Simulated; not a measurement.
## FeNi3 (Awaruite): which magnetic order is lowest

Does FeNi3 (Awaruite) prefer parallel or opposed moments?

Calculated with an electronic-structure code; PBEsol; plane-wave spin-polarised DFT, collinear, default PAW files, self-consistent single point.

**1. Starting point**

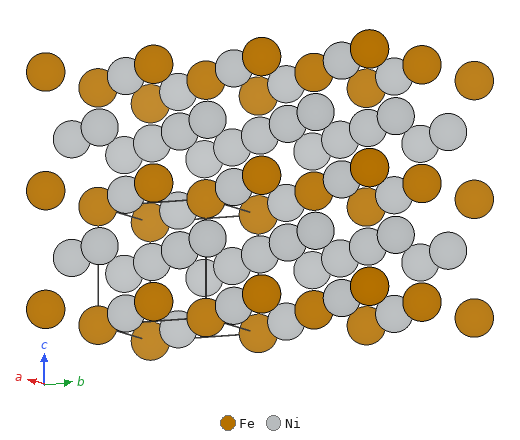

The cell as given, from a free direction (iron orange, nickel light grey). 2×3×2 cells are drawn. Some periodic images of atoms are drawn too.

**2. Start 1: ferro ++++**

A self-consistent run from these starting moments shows which magnetic state they lead to.

All moments start parallel, the simplest order.

The input, input.yaml:

```yaml
crystal:
  lattice:
    - [3.545, 0.0, 0.0]
    - [0.0, 3.545, 0.0]
    - [0.0, 0.0, 3.545]
  atoms:
    - { symbol: Fe, position: [0.0, 0.0, 0.0], spin: 2.8 }
    - { symbol: Ni, position: [0.0, 0.5, 0.5], spin: 1.0 }
    - { symbol: Ni, position: [0.5, 0.0, 0.5], spin: 1.0 }
    - { symbol: Ni, position: [0.5, 0.5, 0.0], spin: 1.0 }
magnetization:
  spin_polarized: true
kpoints:
  mp_grid: { grid: [10, 10, 10] }
hamiltonian:
  xc: pbesol
scf:
  occupations: { method: fermi_dirac, width: 0.1 }
  lower_state_search: "off"
checkpoint:
  write: ground.run
  compress: false
  write_wavefunctions: false
  write_every: 100000
```

On the command line:

```console
> dft run input.yaml --threads 4 --pin off --max-ram 8192MiB --backend cpu --events-out ev --progress --plain --runs-dir out
```

Numbers of over 12 decimals in the logs are rounded to 6 here.

The program printed:

```text
Engine: dft, aarch64-unknown-linux-gnu
Pseudopotentials: kind: paw
Pseudopotential: Fe, paw, valence charge 16, recommended cutoff 420 eV (normal), Fe.paw
Pseudopotential: Ni, paw, valence charge 18, recommended cutoff 420 eV (normal), Ni.paw
Functional definition: PBEsol
  exchange = pbesol_x
  correlation = pbesol_c
Crystal: 4 atoms, lattice volume = 44.550 Å³
Basis set: ecut = 420 eV, 895 PW (Γ)
Bands: 46, of which v1, the nominal top of the filled ones, is band 35 counted from 1 (34 counted from 0)
Symmetry: 48 space group operations
Space group: Pm-3m (ITA 221), of the structure as read, at distance tolerance 3.5e-5 Å
Magnetic group: BNS 221.92 (UNI 1594), of the structure as read, at distance tolerance 3.5e-5 Å
k-points: 56 of 1000
Non-local potential: Fe, projectors of the file, l = 0: 3, l = 1: 2, l = 2: 3, l = 3: 1
Non-local potential: Ni, projectors of the file, l = 0: 3, l = 1: 2, l = 2: 3, l = 3: 1
PAW form: soft (Blöchl's): semilocal exchange-correlation on the pseudo side does not see the compensation charge
PAW frozen core: Fe, regenerated for the run's functional, and the local potential with it (the file was generated under x = pbe(κ = 0.804, μ = 0.219515), c = pbe(β = 0.066725))
PAW frozen core: Ni, regenerated for the run's functional, and the local potential with it (the file was generated under x = pbe(κ = 0.804, μ = 0.219515), c = pbe(β = 0.066725))
PAW one-centre angular grid: Fe, 590 points (default); XC on 64 Gauss nodes
PAW one-centre angular grid: Ni, 590 points (default); XC on 64 Gauss nodes
Initial density: superposition of atomic densities (chi_scale 0.1, normalization cell)
Starting moments: Σ|m| = 5.8 μB on 4 of 4 sites
Initial wavefunctions: pseudopotential atomic-orbital guess
Functional: x = pbesol(κ = 0.804, μ = 0.123457), c = pbesol(β = 0.046)
SCF iter   1: F=—  HF=-21864.243956 eV  |F-HF|=—  |Δ(HF+E_count)|=         —  Δρ=1.14e-1 (↑3.08e-2 ↓1.14e-1)  dr2=7.72e0  dr2_m=1.07e0  M=4.739 μB ∫|m|=4.895 μB  β_m=0.30  ethr=3.10e-3  ⟨swp⟩=5.1  Hψ=16223  notcnv=0  defer=104
preconditioner: auto → Kerker (q_TF=auto, 2.942 Å⁻¹)  [metal: Δε(μ)=0.018 eV  Ē_g=9.479 eV  σ=0.100 eV  W_gap=0.05  n_scr=18 (ndim 8)  ℏωp=34.3 eV  f_vac=0.000  D(μ)=2.59/eV (n_scr^D=26)]
spin=Collinear: Kerker preconditioning applied to the charge; magnetization (m = ρ↑ − ρ↓) channel mixes plain (no charge-response kernel on spin).
SCF iter   2: F=—  HF=-21864.551334 eV  |F-HF|=—  |Δ(HF+E_count)|=   3.07e-1  Δρ=1.30e-1 (↑4.74e-2 ↓1.30e-1)  dr2=1.25e1  dr2_m=7.45e-1  M=4.744 μB ∫|m|=4.951 μB  β_m=0.30  ethr=3.10e-3  ⟨swp⟩=2.9  Hψ=9510  notcnv=0  defer=286
SCF iter   3: F=—  HF=-21864.052391 eV  |F-HF|=—  |Δ(HF+E_count)|=   4.99e-1  Δρ=6.40e-2 (↑1.03e-2 ↓6.40e-2)  dr2=1.44e0  dr2_m=5.36e-1  M=4.797 μB ∫|m|=5.060 μB  β_m=0.30  ethr=3.10e-3  ⟨swp⟩=2.9  Hψ=7714  notcnv=0  defer=286
SCF iter   4: F=—  HF=-21864.045318 eV  |F-HF|=—  |Δ(HF+E_count)|=   7.07e-3  Δρ=3.51e-2 (↑1.12e-2 ↓3.51e-2)  dr2=3.32e-1  dr2_m=2.05e-1  M=4.795 μB ∫|m|=5.096 μB  β_m=0.30  ethr=2.06e-3  ⟨swp⟩=1.8  Hψ=6398  notcnv=0  defer=278
SCF iter   5: F=—  HF=-21864.057249 eV  |F-HF|=—  |Δ(HF+E_count)|=   1.19e-2  Δρ=1.48e-2 (↑1.48e-2 ↓8.68e-3)  dr2=1.50e-1  dr2_m=2.01e-2  M=4.790 μB ∫|m|=5.119 μB  β_m=0.30  ethr=4.74e-4  ⟨swp⟩=2.1  Hψ=5920  notcnv=0  defer=280
SCF iter   6: F=—  HF=-21864.066869 eV  |F-HF|=—  |Δ(HF+E_count)|=   9.62e-3  Δρ=1.24e-2 (↑1.24e-2 ↓4.43e-3)  dr2=5.76e-2  dr2_m=2.07e-2  M=4.786 μB ∫|m|=5.141 μB  β_m=0.30  ethr=2.15e-4  ⟨swp⟩=1.4  Hψ=5217  notcnv=0  defer=280
SCF iter   7: F=—  HF=-21864.071753 eV  |F-HF|=—  |Δ(HF+E_count)|=   4.88e-3  Δρ=9.84e-3 (↑7.79e-3 ↓9.84e-3)  dr2=2.28e-3  dr2_m=3.17e-2  M=4.788 μB ∫|m|=5.163 μB  β_m=0.30  ethr=8.22e-5  ⟨swp⟩=1.2  Hψ=4913  notcnv=0  defer=280
SCF iter   8: F=—  HF=-21864.076617 eV  |F-HF|=—  |Δ(HF+E_count)|=   4.86e-3  Δρ=7.48e-3 (↑6.12e-3 ↓7.48e-3)  dr2=9.34e-4  dr2_m=1.89e-2  M=4.788 μB ∫|m|=5.178 μB  β_m=0.30  ethr=3.26e-6  ⟨swp⟩=2.2  Hψ=6690  notcnv=0  defer=280
SCF iter   9: F=—  HF=-21864.079876 eV  |F-HF|=—  |Δ(HF+E_count)|=   3.26e-3  Δρ=6.16e-3 (↑4.78e-3 ↓6.16e-3)  dr2=9.91e-4  dr2_m=1.22e-2  M=4.788 μB ∫|m|=5.189 μB  β_m=0.30  ethr=1.33e-6  ⟨swp⟩=2.0  Hψ=6803  notcnv=0  defer=280
Mixer restart at iter 9: flushing history
spin-set hold released at iteration 9 (site moments contracting): the magnetisation degrees of freedom join the quasi-Newton model from the next iteration; the mixer history was flushed
SCF iter  10: F=—  HF=-21864.081887 eV  |F-HF|=—  |Δ(HF+E_count)|=   2.01e-3  Δρ=4.88e-3 (↑3.81e-3 ↓4.88e-3)  dr2=7.31e-4  dr2_m=7.71e-3  M=4.788 μB ∫|m|=5.199 μB  β_m=0.58  ethr=1.33e-6  ⟨swp⟩=1.7  Hψ=5709  notcnv=0  defer=280
SCF iter  11: F=—  HF=-21864.084762 eV  |F-HF|=—  |Δ(HF+E_count)|=   2.88e-3  Δρ=1.74e-3 (↑8.49e-4 ↓1.74e-3)  dr2=1.84e-3  dr2_m=3.46e-4  M=4.788 μB ∫|m|=5.228 μB  β_m=0.59  ethr=1.04e-6  ⟨swp⟩=2.0  Hψ=7796  notcnv=0  defer=280
SCF iter  12: F=—  HF=-21864.084737 eV  |F-HF|=—  |Δ(HF+E_count)|=   2.52e-5  Δρ=2.56e-3 (↑6.06e-4 ↓2.56e-3)  dr2=3.08e-3  dr2_m=5.01e-4  M=4.790 μB ∫|m|=5.234 μB  β_m=0.51  ethr=1.04e-6  ⟨swp⟩=2.0  Hψ=6982  notcnv=0  defer=280
SCF iter  13: F=—  HF=-21864.084674 eV  |F-HF|=—  |Δ(HF+E_count)|=   6.36e-5  Δρ=9.45e-4 (↑2.29e-4 ↓9.45e-4)  dr2=3.28e-4  dr2_m=6.70e-5  M=4.791 μB ∫|m|=5.234 μB  β_m=0.58  ethr=1.04e-6  ⟨swp⟩=1.7  Hψ=5862  notcnv=0  defer=280
SCF iter  14: F=—  HF=-21864.084674 eV  |F-HF|=—  |Δ(HF+E_count)|=   2.68e-7  Δρ=7.12e-4 (↑1.91e-4 ↓7.12e-4)  dr2=2.57e-4  dr2_m=3.84e-5  M=4.791 μB ∫|m|=5.233 μB  β_m=0.79  ethr=4.68e-7  ⟨swp⟩=1.1  Hψ=5086  notcnv=0  defer=280
SCF iter  15: F=—  HF=-21864.084662 eV  |F-HF|=—  |Δ(HF+E_count)|=   1.23e-5  Δρ=2.57e-4 (↑5.86e-5 ↓2.57e-4)  dr2=3.62e-5  dr2_m=4.27e-6  M=4.792 μB ∫|m|=5.234 μB  β_m=0.80  ethr=3.68e-7  ⟨swp⟩=1.0  Hψ=4872  notcnv=0  defer=280
SCF iter  16: F=—  HF=-21864.084665 eV  |F-HF|=—  |Δ(HF+E_count)|=   3.65e-6  Δρ=1.10e-4 (↑3.87e-5 ↓1.10e-4)  dr2=9.66e-6  dr2_m=5.51e-7  M=4.792 μB ∫|m|=5.234 μB  β_m=0.90  ethr=5.17e-8  ⟨swp⟩=1.0  Hψ=4905  notcnv=0  defer=280
SCF iter  17: F=—  HF=-21864.084665 eV  |F-HF|=—  |Δ(HF+E_count)|=   3.97e-7  Δρ=1.35e-5 (↑9.64e-6 ↓1.35e-5)  dr2=2.18e-7  dr2_m=4.56e-9  M=4.792 μB ∫|m|=5.235 μB  β_m=0.69  ethr=1.38e-8  ⟨swp⟩=1.0  Hψ=4872  notcnv=0  defer=280
SCF iter  18: F=-21864.084665 eV  HF=-21864.084665 eV  |F-HF|=9.57e-10  |Δ(HF+E_count)|=   1.31e-8  Δρ=2.08e-6 (↑1.26e-6 ↓2.08e-6)  dr2=1.53e-9  dr2_m=9.16e-10  M=4.792 μB ∫|m|=5.235 μB  ethr=1.43e-10  ⟨swp⟩=2.1  Hψ=9512  notcnv=0
SCF 1 converged in 18 iterations: F = -21864.084665 eV  dr2 = 1.53e-9
  greatest PAW one-centre occupation: 1.002 electrons in one spin orbital (limit 2), on the Fe atom at site 0 (counted from 0), in its partial waves of l = 1
SCF converged after 18 iterations
Magnetization: 4.7917 μB (37.3958 up, 32.6042 down)
Absolute magnetization: 5.2375 μB (∫|ρ↑−ρ↓|, with the PAW one-centre terms)
Spin contamination: 0.0989 ħ² per cell (⟨S²⟩ above its minimum at these occupations)
Per-site moments (μB) at R_I (Å): [(2.887451, 1.034011), (0.678843, 1.034011), (0.678843, 1.034011), (0.678843, 1.034011)]
Free energy (F): -21864.084665 eV
Harris-Foulkes:  -21864.084665 eV  (|F-HF|=9.57e-10)
Internal energy: -21863.979536 eV  (E = F + TS)
E sigma→0 (E₀):  -21864.032100 eV
Entropy (-TS):   -0.105129 eV (-26.282 meV/atom)
Fermi energy:    18.070828 eV
--- Per-component energies (eV) ---
  E_band       = -1088.502638
  E_kinetic    = 1194.602645
  E_local      = -12490.790836  (includes V_loc(G=0)·N_el)
  E_nonlocal   = 2129.737863
  E_hartree    = 5211.146580
  E_xc         = -369.749476
  E_vxc        = -478.339567  (∫ρ·V_xc dr)
  E_paw        = -6119.053097  (= ΣΔE_a)
  E_vpaw       = -1866.008724  (= ΣTr[D̂ρ^β])
  E_aug_tail   = 0.001662  (compensation charges beyond the density's cutoff)
  E_ewald      = -11420.645946
  E_core_change = 0.771068  (= ΣΔE_core)
  E_smearing   = -0.105129  (= −TS)
  E_closure    = 0.000000  (closes the sum)
  Σ components = -21864.084665   (vs F -21864.084665, Δ=0.00e0)
```

Run time: 4.9 s. Hardware: 4 threads of Arm Neoverse V1, shared host; peak memory 0.45 GiB; 17 s of CPU time.

In the SCF lines HF is the Harris–Foulkes energy and dr2 the Hartree energy of the density residual, in eV; the loop may stop once dr2 is under the threshold and the program's other checks hold. Hψ counts applications of the Hamiltonian.

Site moment by atom:

```csv
atom,site moment (μB)
Fe1,2.89
Ni2,0.68
Ni3,0.68
Ni4,0.68
```

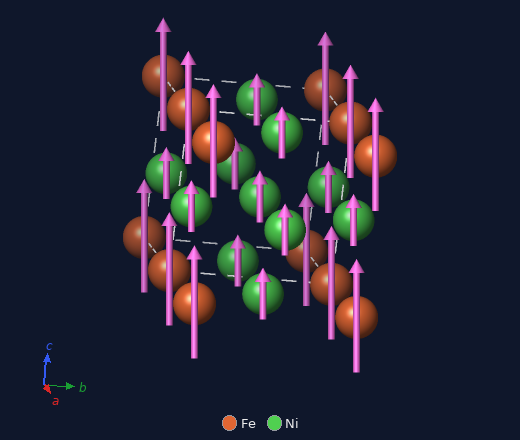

Site moment as arrows, the longest 2.89 μB. Up and down stand for the sign. Arrows give size and sign along the axis of quantisation, drawn up and down the page. Each arrow also spans its atom, so small moments look longer than they are. 2×1×1 cells are drawn. Some periodic images of atoms are drawn too.

The run ends ferromagnetic, with moments up to 2.89 μB.

**3. Start 2: ferri +−−−**

Now an order with opposed moments, at the same cutoff and smearing.

input.yaml, the sections that differ from step 2:

```yaml
crystal:
  lattice:
    - [3.545, 0.0, 0.0]
    - [0.0, 3.545, 0.0]
    - [0.0, 0.0, 3.545]
  atoms:
    - { symbol: Fe, position: [0.0, 0.0, 0.0], spin: 2.8 }
    - { symbol: Ni, position: [0.0, 0.5, 0.5], spin: -1.0 }
    - { symbol: Ni, position: [0.5, 0.0, 0.5], spin: -1.0 }
    - { symbol: Ni, position: [0.5, 0.5, 0.0], spin: -1.0 }
# magnetization, kpoints, hamiltonian, scf, checkpoint: as in step 2
```

The program printed:

```text
[...]
Crystal: 4 atoms, lattice volume = 44.550 Å³
Basis set: ecut = 420 eV, 895 PW (Γ)
Bands: 46, of which v1, the nominal top of the filled ones, is band 35 counted from 1 (34 counted from 0)
Symmetry: 48 space group operations
[...]
k-points: 56 of 1000
[...]
Starting moments: Σ|m| = 5.8 μB on 4 of 4 sites
[...]
SCF iter   1: F=—  HF=-21863.528007 eV  |F-HF|=—  |Δ(HF+E_count)|=         —  Δρ=1.61e-1 (↑1.61e-1 ↓1.27e-1)  dr2=1.19e1  dr2_m=5.95e0  M=3.397 μB ∫|m|=3.627 μB  β_m=0.30  ethr=3.10e-3  ⟨swp⟩=4.7  Hψ=16145  notcnv=0  defer=174
[...]
SCF iter  21: F=-21864.084665 eV  HF=-21864.084665 eV  |F-HF|=3.74e-8  |Δ(HF+E_count)|=   4.04e-9  Δρ=7.94e-6 (↑1.77e-6 ↓7.94e-6)  dr2=4.01e-8  dr2_m=3.95e-9  M=4.792 μB ∫|m|=5.235 μB  ethr=1.43e-10  ⟨swp⟩=2.0  Hψ=9311  notcnv=0
SCF 1 converged in 21 iterations: F = -21864.084665 eV  dr2 = 4.01e-8
[...]
SCF converged after 21 iterations
Magnetization: 4.7917 μB (37.3959 up, 32.6041 down)
Absolute magnetization: 5.2375 μB (∫|ρ↑−ρ↓|, with the PAW one-centre terms)
[...]
Per-site moments (μB) at R_I (Å): [(2.887493, 1.034011), (0.678831, 1.034011), (0.678831, 1.034011), (0.678831, 1.034011)]
Free energy (F): -21864.084665 eV
[...]
Internal energy: -21863.979541 eV  (E = F + TS)
E sigma→0 (E₀):  -21864.032103 eV
Entropy (-TS):   -0.105124 eV (-26.281 meV/atom)
Fermi energy:    18.070814 eV
[...]
```

The job ended after 5.5 s (4 threads; peak memory 0.45 GiB; 21 s of CPU time).

Site moment by atom:

```csv
atom,site moment (μB)
Fe1,2.89
Ni2,0.68
Ni3,0.68
Ni4,0.68
```

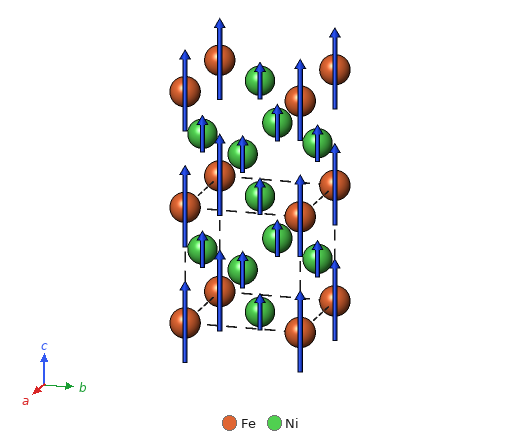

Site moment as arrows, the longest 2.89 μB. Up and down stand for the sign. Arrows give size and sign along the axis of quantisation, drawn up and down the page. Each arrow also spans its atom, so small moments look longer than they are. 1×1×2 cells are drawn. Some periodic images of atoms are drawn too.

The run ends ferromagnetic, with moments up to 2.89 μB; some typed moments turned over.

**4. Run 3 (antiferro q=(0,0,1/2) +−+−−+−+)**

Wavevectors q are in fractions of the reciprocal vectors of the first cell as typed.

This order needs a doubled cell of 8 atoms.

input.yaml, the sections that differ from step 3:

```yaml
crystal:
  lattice:
    - [3.545, 0.0, 0.0]
    - [0.0, 3.545, 0.0]
    - [0.0, 0.0, 7.09]
  atoms:
    - { symbol: Fe, position: [0.0, 0.0, 0.0], spin: 2.8 }
    - { symbol: Fe, position: [0.0, 0.0, 0.5], spin: -2.8 }
    - { symbol: Ni, position: [0.0, 0.5, 0.25], spin: 1.0 }
    - { symbol: Ni, position: [0.0, 0.5, 0.75], spin: -1.0 }
    - { symbol: Ni, position: [0.5, 0.0, 0.25], spin: -1.0 }
    - { symbol: Ni, position: [0.5, 0.0, 0.75], spin: 1.0 }
    - { symbol: Ni, position: [0.5, 0.5, 0.0], spin: -1.0 }
    - { symbol: Ni, position: [0.5, 0.5, 0.5], spin: 1.0 }
kpoints:
  mp_grid: { grid: [10, 10, 5] }
# magnetization, hamiltonian, scf, checkpoint: as in step 3
```

The program printed:

```text
[...]
Crystal: 8 atoms, lattice volume = 89.100 Å³
Basis set: ecut = 420 eV, 1747 PW (Γ)
Bands: 91, of which v1, the nominal top of the filled ones, is band 70 counted from 1 (69 counted from 0)
Symmetry: 8 space group operations
[...]
k-points: 63 of 500 (time reversal used)
[...]
Starting moments: Σ|m| = 11.6 μB on 8 of 8 sites
[...]
Per-site moments (μB) at R_I (Å): [(2.913677, 1.034011), (-2.913677, 1.034011), (-7.419559257762139e-6, 1.034011), (7.419559257765238e-6, 1.034011), (7.419559257620754e-6, 1.034011), (-7.419559257617663e-6, 1.034011), (0.366306, 1.034011), (-0.366306, 1.034011)]
Free energy (F): -43727.769257 eV
[...]
Internal energy: -43727.442890 eV  (E = F + TS)
E sigma→0 (E₀):  -43727.606074 eV
Entropy (-TS):   -0.326367 eV (-40.796 meV/atom)
Fermi energy:    17.914603 eV
[...]
[key lines of the parts left out:]
SCF converged after 23 iterations
Magnetization: 0.0000 μB (70.0000 up, 70.0000 down)
```

Elapsed: 32 s, on 4 threads; peak memory 0.86 GiB.

Site moment by atom:

```csv
atom,site moment (μB)
Fe1,2.91
Fe2,-2.91
Ni3,0.00
Ni4,0.00
Ni5,0.00
Ni6,0.00
Ni7,0.37
Ni8,-0.37
```

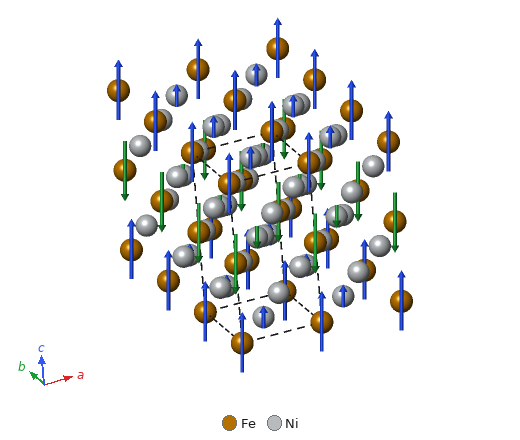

Site moment as arrows, the longest 2.91 μB. Up and down stand for the sign. Arrows give size and sign along the axis of quantisation, drawn up and down the page. Each arrow also spans its atom, so small moments look longer than they are. The two directions have two colours. 2×3×1 cells are drawn. Some periodic images of atoms are drawn too.

The run ends antiferromagnetic, with moments up to 2.91 μB; some typed moments turned over, 50.0 meV an atom above the first run in free energy.

[end of part 1 of 2]

[Logs and program files are shortened in this print: banners, set-up blocks, solver, clock and traceback lines can be left out without a mark of their own.]

[Logs are printed without paths, hosts, clocks, repeated set-up lines and the standing remarks that a program may print on its own settings, such as how far it seeks lower states.]

[Hosts, paths, dates, database ids (printed as entryN), source tags and the programs' standing remarks are cut or masked in the printed files.]

[Where a cell is said to come from a database of computed structures, the database is the Materials Project.]
